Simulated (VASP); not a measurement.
# GdSi2Rh2: structure and properties in VASP, part 9 of 9

What structure and properties does LDA + U give GdSi2Rh2, and how near are they to the measured ones? The start is a computed cell from the Materials Project.

VASP 6.6.1; LDA, DFT+U (Gd f 7 eV, Rh d 4 eV), spin-polarised from a ferromagnetic start; plane waves and PAW (Gd, Si, Rh_pv).

Still holding for the runs below: The cell holds one magnetic atom, so no antiferromagnetic order fits into it. Experiment finds antiferromagnetic order in this phase (below 107 K, arxiv:1612.00781), so this ferromagnetic run describes another state. Spin-orbit coupling is off here; with elements this heavy it splits and shifts levels by tenths of an eV or more.

So far, moment of the cell, from the last line of the log (μB): step 3 (relaxing cell and atoms (LDA + U)) 7.24; step 7 (density of states (LDA + U)) 7.22; step 9 (field gradients at the nuclei (LDA + U)) 7.24. The relaxed cell has a = 3.984, c = 9.850 Å (conventional setting).

## Step 10: Independent-particle dielectric function (LDA + U)

LOPTICS sums transitions from filled to empty bands. The mesh is finer than in the run before. NBANDS is raised for it.

File INCAR:

```
SYSTEM = GdSi2Rh2
PREC = Accurate
ENCUT = 450
EDIFF = 1E-06
NELM = 150
ISMEAR = 1
SIGMA = 0.2
LREAL = .FALSE.
ALGO = Normal
GGA = CA
NBANDS = 68
ISPIN = 2
MAGMOM = 6.936 -0.004 -0.004 0.01 0.01
LDAU = .TRUE.
LDAUTYPE = 2
LDAUL = 3 -1 2
LDAUU = 7 0 4
LDAUJ = 0 0 0
LDAUPRINT = 1
LASPH = .TRUE.
LMAXMIX = 6
AMIX = 0.2
BMIX = 1E-04
AMIX_MAG = 0.8
BMIX_MAG = 1E-04
LORBIT = 11
LWAVE = .FALSE.
LCHARG = .FALSE.
KPAR = 4
LOPTICS = .TRUE.
NEDOS = 1500
CSHIFT = 0.1
```

File POSCAR:

```
GdSi2Rh2
1.0
   -1.9920775100      1.9920775100      4.9248211140
    1.9920775100     -1.9920775100      4.9248211140
    1.9920775100      1.9920775100     -4.9248211140
Gd Si Rh
1 2 2
Direct
    0.0000000000      0.0000000000      0.0000000000
    0.6239707304      0.6239707304      0.0000000000
    0.3760292696      0.3760292696      0.0000000000
    0.7500000000      0.2500000000      0.5000000000
    0.2500000000      0.7500000000      0.5000000000
```

File KPOINTS:

```
Automatic mesh
0
Gamma
10 10 10
0 0 0
```

The projector-augmented-wave data sets are Gd, Si and Rh_pv (PBE family, release 64).

Started as:

```sh
> mpirun -np 4 vasp_std
```

Log:

```text
[... set-up lines as in an earlier step ...]
 entering main loop
       N       E                     dE             d eps       ncg     rms          rms(c)
DAV:   1     0.514410582158E+03    0.51441E+03   -0.20494E+04 44480   0.326E+03
DAV:   2     0.123933187849E+02   -0.50202E+03   -0.45353E+03 45044   0.565E+02
DAV:   3    -0.305490630576E+02   -0.42942E+02   -0.40918E+02 42448   0.112E+02
DAV:   4    -0.340100867973E+02   -0.34610E+01   -0.34200E+01 49652   0.185E+01
DAV:   5    -0.343086557043E+02   -0.29857E+00   -0.29804E+00 44120   0.563E+00    0.483E+01
DAV:   6    -0.386261229326E+02   -0.43175E+01   -0.27729E+00 39624   0.631E+01    0.366E+01
DAV:   7    -0.388656989431E+02   -0.23958E+00   -0.95897E-01 45884   0.190E+01    0.368E+01
DAV:   8    -0.388711826103E+02   -0.54837E-02   -0.16154E-01 36812   0.120E+00    0.342E+01
DAV:   9    -0.388522513803E+02    0.18931E-01   -0.28129E-02 44872   0.247E+00    0.201E+01
DAV:  10    -0.388610253383E+02   -0.87740E-02   -0.26336E-02 41788   0.149E+00    0.546E+00
DAV:  11    -0.388652002715E+02   -0.41749E-02   -0.50847E-03 45928   0.417E-01    0.969E-01
DAV:  12    -0.388654028886E+02   -0.20262E-03   -0.12008E-03 41764   0.146E-01    0.664E-01
DAV:  13    -0.388657875547E+02   -0.38467E-03   -0.40121E-04 43484   0.118E-01    0.297E-01
DAV:  14    -0.388659537995E+02   -0.16624E-03   -0.11414E-04 45160   0.109E-01    0.213E-01
DAV:  15    -0.388659826227E+02   -0.28823E-04   -0.21812E-05 47804   0.303E-02    0.689E-02
DAV:  16    -0.388659917789E+02   -0.91562E-05   -0.10994E-05 46788   0.329E-02    0.428E-02
DAV:  17    -0.388659953156E+02   -0.35367E-05   -0.34097E-06 34976   0.652E-03    0.227E-02
DAV:  18    -0.388659964413E+02   -0.11257E-05   -0.34350E-07 17872   0.644E-03    0.170E-02
DAV:  19    -0.388659971454E+02   -0.70411E-06   -0.68486E-07 20924   0.530E-03
   1 F= -.38865997E+02 E0= -.38865877E+02  d E =-.359472E-03  mag=     7.2162
 optical routines
 imaginary and real dielectric function
 recalculating local potential from charge density
 direction            1
 direction            2
 direction            3
```

Run time: 7.6 min. Hardware: 4 MPI ranks of Intel Xeon Platinum 8259CL at 2.50GHz (Skylake/Cascade Lake), shared host; peak memory 6.2 GiB.

OUTCAR, selected parts (step 10):

```text
   k-points           NKPTS =    102   k-points in BZ     NKDIM =    102   number of bands    NBANDS=     68

   NELECT =      56.0000    total number of electrons

atom =   1  type =  1  l = 3

 onsite density matrix

spin component  1

  0.9902 -0.0000  0.0002 -0.0000  0.0000 -0.0000 -0.0000
 -0.0000  0.9905 -0.0000 -0.0000 -0.0000 -0.0000  0.0000
  0.0002 -0.0000  0.9908 -0.0000 -0.0000 -0.0000 -0.0000
 -0.0000 -0.0000 -0.0000  0.9911 -0.0000 -0.0000 -0.0000
  0.0000 -0.0000 -0.0000 -0.0000  0.9908  0.0000 -0.0002
 -0.0000 -0.0000 -0.0000 -0.0000  0.0000  0.9910 -0.0000
 -0.0000  0.0000 -0.0000 -0.0000 -0.0002 -0.0000  0.9902

spin component  2

  0.0028 -0.0000 -0.0007  0.0000 -0.0000  0.0000  0.0000
 -0.0000  0.0030  0.0000  0.0000  0.0000 -0.0000 -0.0000
 -0.0007  0.0000  0.0039 -0.0000 -0.0000  0.0000  0.0000
  0.0000  0.0000 -0.0000  0.0031  0.0000  0.0000  0.0000
 -0.0000  0.0000 -0.0000  0.0000  0.0039 -0.0000  0.0007
  0.0000 -0.0000  0.0000  0.0000 -0.0000  0.0045  0.0000
  0.0000 -0.0000  0.0000  0.0000  0.0007  0.0000  0.0028

 occupancies and eigenvectors

  o =  0.0025  v =  0.0000  0.0000  0.0000  0.0000  0.0000  0.0000  0.0000  0.9073 -0.0000  0.4205 -0.0000  0.0002 -0.0000 -0.0004      0.0000  0.0000  0.0000  0.0000  0.0000  0.0000  0.0000  0.0000  0.0000  0.0000  0.0000  0.0000  0.0000  0.0000
  o =  0.0025  v =  0.0000  0.0000  0.0000  0.0000  0.0000  0.0000  0.0000  0.0004 -0.0000  0.0002 -0.0000 -0.4205  0.0000  0.9073      0.0000  0.0000  0.0000  0.0000  0.0000  0.0000  0.0000  0.0000  0.0000  0.0000  0.0000  0.0000  0.0000  0.0000
  o =  0.0030  v =  0.0000  0.0000  0.0000  0.0000  0.0000  0.0000  0.0000  0.0000  1.0000 -0.0000 -0.0000 -0.0000 -0.0000  0.0000      0.0000  0.0000  0.0000  0.0000  0.0000  0.0000  0.0000  0.0000  0.0000  0.0000  0.0000  0.0000  0.0000  0.0000
  o =  0.0031  v =  0.0000  0.0000  0.0000  0.0000  0.0000  0.0000  0.0000  0.0000  0.0000  0.0000  1.0000  0.0000 -0.0000  0.0000      0.0000  0.0000  0.0000  0.0000  0.0000  0.0000  0.0000  0.0000  0.0000  0.0000  0.0000  0.0000  0.0000  0.0000
  o =  0.0042  v =  0.0000  0.0000  0.0000  0.0000  0.0000  0.0000  0.0000  0.4205 -0.0000 -0.9073  0.0000  0.0003  0.0000  0.0001      0.0000  0.0000  0.0000  0.0000  0.0000  0.0000  0.0000  0.0000  0.0000  0.0000  0.0000  0.0000  0.0000  0.0000
  o =  0.0042  v =  0.0000  0.0000  0.0000  0.0000  0.0000  0.0000  0.0000 -0.0001  0.0000  0.0003 -0.0000  0.9073  0.0000  0.4205      0.0000  0.0000  0.0000  0.0000  0.0000  0.0000  0.0000  0.0000  0.0000  0.0000  0.0000  0.0000  0.0000  0.0000
  o =  0.0045  v =  0.0000  0.0000  0.0000  0.0000  0.0000  0.0000  0.0000 -0.0000  0.0000  0.0000  0.0000 -0.0000  1.0000 -0.0000      0.0000  0.0000  0.0000  0.0000  0.0000  0.0000  0.0000  0.0000  0.0000  0.0000  0.0000  0.0000  0.0000  0.0000
  o =  0.9901  v =  0.9491 -0.0000 -0.3149  0.0000  0.0005 -0.0000  0.0015  0.0000  0.0000  0.0000  0.0000  0.0000  0.0000  0.0000      0.0000  0.0000  0.0000  0.0000  0.0000  0.0000  0.0000  0.0000  0.0000  0.0000  0.0000  0.0000  0.0000  0.0000
  o =  0.9901  v =  0.0015 -0.0000 -0.0005  0.0000 -0.3149  0.0000 -0.9491  0.0000  0.0000  0.0000  0.0000  0.0000  0.0000  0.0000      0.0000  0.0000  0.0000  0.0000  0.0000  0.0000  0.0000  0.0000  0.0000  0.0000  0.0000  0.0000  0.0000  0.0000
  o =  0.9905  v =  0.0000  1.0000  0.0000 -0.0000  0.0000 -0.0000 -0.0000  0.0000  0.0000  0.0000  0.0000  0.0000  0.0000  0.0000      0.0000  0.0000  0.0000  0.0000  0.0000  0.0000  0.0000  0.0000  0.0000  0.0000  0.0000  0.0000  0.0000  0.0000
  o =  0.9909  v = -0.0000 -0.0000 -0.0001 -0.0000  0.9491  0.0000 -0.3149  0.0000  0.0000  0.0000  0.0000  0.0000  0.0000  0.0000      0.0000  0.0000  0.0000  0.0000  0.0000  0.0000  0.0000  0.0000  0.0000  0.0000  0.0000  0.0000  0.0000  0.0000
[...]
occupancies and eigenvectors

  o =  0.6348  v =  0.0000  0.0000  0.0000  0.0000  0.0000  1.0000  0.0000  0.0000  0.0000  0.0000      0.0000  0.0000  0.0000  0.0000  0.0000  0.0000  0.0000  0.0000  0.0000  0.0000
  o =  0.6414  v =  1.0000  0.0000  0.0000  0.0000  0.0000  0.0000  0.0000  0.0000  0.0000  0.0000      0.0000  0.0000  0.0000  0.0000  0.0000  0.0000  0.0000  0.0000  0.0000  0.0000
  o =  0.7318  v =  0.0000 -0.0000 -1.0000 -0.0000 -0.0000  0.0000  0.0000  0.0000  0.0000  0.0000      0.0000  0.0000  0.0000  0.0000  0.0000  0.0000  0.0000  0.0000  0.0000  0.0000
  o =  0.7375  v =  0.0000  0.0000  0.0000  0.0000  0.0000  0.0000 -0.0000 -1.0000 -0.0000 -0.0000      0.0000  0.0000  0.0000  0.0000  0.0000  0.0000  0.0000  0.0000  0.0000  0.0000
  o =  0.7880  v =  0.0000  0.0000  0.0000  0.0000  0.0000  0.0000 -0.5682 -0.0000  0.8229 -0.0000      0.0000  0.0000  0.0000  0.0000  0.0000  0.0000  0.0000  0.0000  0.0000  0.0000
  o =  0.7880  v =  0.0000  0.0000  0.0000  0.0000  0.0000  0.0000  0.8229 -0.0000  0.5682 -0.0000      0.0000  0.0000  0.0000  0.0000  0.0000  0.0000  0.0000  0.0000  0.0000  0.0000
  o =  0.7906  v =  0.0000 -1.0000  0.0000  0.0038  0.0000  0.0000  0.0000  0.0000  0.0000  0.0000      0.0000  0.0000  0.0000  0.0000  0.0000  0.0000  0.0000  0.0000  0.0000  0.0000
  o =  0.7906  v =  0.0000 -0.0038  0.0000 -1.0000 -0.0000  0.0000  0.0000  0.0000  0.0000  0.0000      0.0000  0.0000  0.0000  0.0000  0.0000  0.0000  0.0000  0.0000  0.0000  0.0000
  o =  0.8241  v =  0.0000 -0.0000  0.0000  0.0000 -1.0000  0.0000  0.0000  0.0000  0.0000  0.0000      0.0000  0.0000  0.0000  0.0000  0.0000  0.0000  0.0000  0.0000  0.0000  0.0000
  o =  0.8252  v =  0.0000  0.0000  0.0000  0.0000  0.0000  0.0000  0.0000 -0.0000  0.0000  1.0000      0.0000  0.0000  0.0000  0.0000  0.0000  0.0000  0.0000  0.0000  0.0000  0.0000

 E-fermi :   8.8726

 spin component 1
 k-point     1 :       0.0000    0.0000    0.0000
  band No.  band energies     occupation
    ...
     28       6.9003      1.00000
     29       6.9421      1.00000
     30       7.8812      1.00000
     31       7.8812      1.00000
     32       8.0458      1.00000
     33       8.9995      0.06512
     34      11.3066     -0.00000
     35      11.3066     -0.00000
     36      11.5019     -0.00000
     37      12.8902      0.00000
    ...

 k-point     2 :       0.1000    0.0000   -0.0000
  band No.  band energies     occupation
    ...
     28       6.8403      1.00000
     29       6.9885      1.00000
     30       7.6347      1.00000
     31       7.7884      1.00000
     32       8.0902      1.00000
     33       9.2105     -0.01901
     34      10.4626     -0.00000
     35      11.0406     -0.00000
     36      12.5383     -0.00000
     37      13.1210      0.00000
    ...

  Total       -0.0734052     -0.0734052      0.1036490      0.0000000     -0.0000000      0.0000000
  in kB       -1.5044379     -1.5044379      2.1242846      0.0000000     -0.0000000      0.0000000
  external PRESSURE =      -0.2948637 kB  Pullay stress =       0.0000000 kB

 POSITION                                       TOTAL-FORCE (eV/Angst)
 -----------------------------------------------------------------------------------
      0.00000      0.00000      0.00000         0.000000      0.000000      0.000000
      0.00000      0.00000      6.14589        -0.000000     -0.000000     -0.017394
      0.00000      0.00000      3.70375         0.000000      0.000000      0.017394
     -0.00000      1.99208      2.46241         0.000000      0.000000      0.000000
      1.99208     -0.00000      2.46241         0.000000      0.000000      0.000000
 -----------------------------------------------------------------------------------
    total drift:                                0.000000     -0.000000     -0.000000

  FREE ENERGIE OF THE ION-ELECTRON SYSTEM (eV)
  ---------------------------------------------------
  free  energy   TOTEN  =       -38.8659971454 eV

  energy  without entropy=      -38.8656376737  energy(sigma->0) =      -38.86587732

 plasma frequency squared (from intraband transitions) (eV^2)
  --------------------------------------------------------------------------------------
      15.957       0.000       0.000
       0.000      15.957       0.000
      -0.000       0.000      34.621

 magnetization (x)
# of ion       s       p       d       f       tot
--------------------------------------------------
    1       -0.002  -0.061   0.092   6.906   6.934
    2       -0.004  -0.001   0.000   0.000  -0.005
    3       -0.004  -0.001   0.000   0.000  -0.005
    4       -0.002   0.000   0.005   0.000   0.003
    5       -0.002   0.000   0.005   0.000   0.003
--------------------------------------------------
tot         -0.015  -0.062   0.102   6.906   6.930

[... 7 parts as in an earlier step ...]

[... 14 further parts left out ...]
```

These are independent-particle spectra without excitons or local fields, and fine structure depends on the mesh and on CSHIFT. The intraband (Drude) part is not in this spectrum.

Numbers from this step:

- SCF cycles: 19
- bands: 68
- irreducible k-points: 102
- free energy (TOTEN): -38.87 eV
- energy at zero smearing: -38.87 eV
- Fermi energy: 8.873 eV
- pressure: -0.02949 GPa
- moment of the cell, from the last line of the log: 7.216 μB

The imaginary dielectric function has structure finer than the step of the table below, so its rows give means over 2 eV, whole bins alone (the curve runs from 0 to 25.0 eV). Peaks (eV: height): xx 0.5: 29.6; zz 0.7: 53.2.

Table of imaginary dielectric function by photon energy; means over each step:

| photon energy (eV) | xx | zz |
| --- | --- | --- |
| 2 | 19.2 | 12.6 |
| 4 | 9.37 | 7.34 |
| 6 | 7.49 | 8.96 |
| 8 | 6.25 | 6.12 |
| 10 | 4.39 | 3.79 |
| 12 | 2.35 | 2.30 |
| 14 | 1.65 | 1.27 |
| 16 | 1.26 | 1.01 |
| 18 | 0.916 | 0.892 |
| 20 | 0.811 | 0.881 |
| 22 | 0.745 | 0.875 |

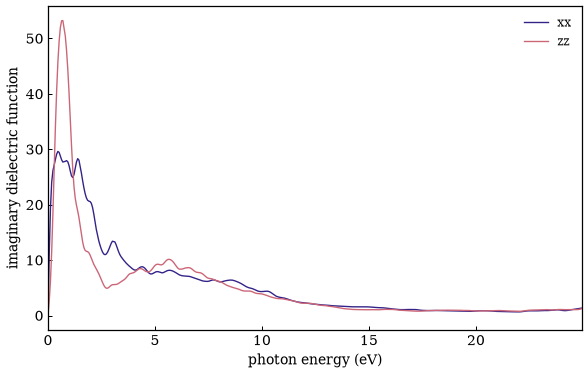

Imaginary dielectric function, plotted against photon energy.

Table of real dielectric function by photon energy:

| photon energy (eV) | xx | zz |
| --- | --- | --- |
| 0 | 73.1 | 64.8 |
| 2 | 3.63 | 0.491 |
| 4 | 1.98 | 6.07 |
| 6 | 0.839 | 1.04 |
| 8 | 0.0245 | -1.19 |
| 10 | -1.47 | -1.50 |
| 12 | -1.35 | -1.16 |
| 14 | -0.671 | -0.736 |
| 16 | -0.505 | -0.113 |
| 18 | -0.0689 | 0.309 |
| 20 | 0.273 | 0.344 |
| 22 | 0.477 | 0.559 |
| 24 | 0.458 | 0.484 |

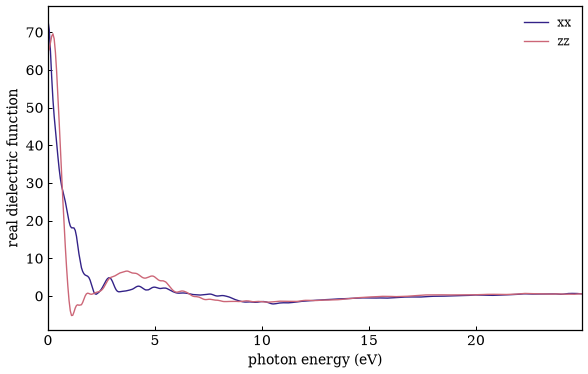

Real dielectric function, plotted against photon energy.

## Step 11: Summary of results

- relaxed volume: 15.63 Å³/atom
- relaxed conventional cell a, b, c: 3.984, 3.984, 9.850 Å
- space group after relaxing, within 0.02 Å: I4/mmm (No. 139)
- moment of the cell (10×10×10 mesh): 7.22 μB
- largest site moment (10×10×10 mesh): 6.93 μB on Gd1
- band gap: none, a metal
- DOS at the Fermi level: 1.77 states/eV/cell
- highest zone-centre mode: 444 cm⁻¹
- largest field gradient Vzz: -73.75 V/Å² on Gd1

What this shows: With LDA + U, GdSi2Rh2 relaxes to 15.63 Å³/atom in space group I4/mmm, comes out as a metal and keeps moments of up to 6.93 μB (10×10×10 mesh). Band structure (LDA + U), spin up: Of the bands kept, 3 cross the Fermi level on this path. Band structure (LDA + U), spin down: Of the bands kept, 2 cross the Fermi level on this path. Vibrations at Γ (LDA + U): The highest mode in this list at Γ, 443.9 cm⁻¹, is mostly motion of Si (100 % of the kinetic energy). Spin-orbit coupling is left out, and with elements this heavy it would split and shift bands near the Fermi level. Only the typed magnetic starts were tried, so the magnetic ground state may differ and with it the other results. Only ferromagnetic starts were used, while the crystal orders antiferromagnetically, so what depends on the order belongs to another state. Modes at Γ alone can't show that the crystal is stable at other wave vectors. In such a metal, moments, volume and the states at the Fermi level hinge on the chosen U. No search among competing phases was made, and a listed structure need not be the one stable at ambient conditions. All values are for a static lattice at zero temperature.

Calculation against experiment:

```
              quantity  measured      LDA, DFT+U
lattice constant a (Å)     4.042  3.984 (-1.4 %)
lattice constant c (Å)     9.986  9.850 (-1.4 %)
```

Measured values from arxiv:1612.00781 (2016).

How well it matches: The lattice constant a is off by -1.4 %. The lattice constant c is off by -1.4 %. The runs are ferromagnetic and the sample is antiferromagnetic, so the match is not graded. Zero-point motion and thermal expansion are not in the computed lattice constants.

[Lines on the potential files, build, host, timing and source positions are cut from VASP's logs without a mark.]

[Logs are printed without paths, hosts, clocks, repeated set-up lines and the standing remarks that a program may print on its own settings, such as how far it seeks lower states.]

[Hosts, paths, dates, database ids (printed as entryN), source tags and the programs' standing remarks are cut or masked in the printed files.]

[A measured line is paired with the nearest computed mode of its activity, which favours agreement.]

[In band tables of VASP the shares of atoms and orbitals are scaled to a sum of 1 inside the atoms' spheres.]
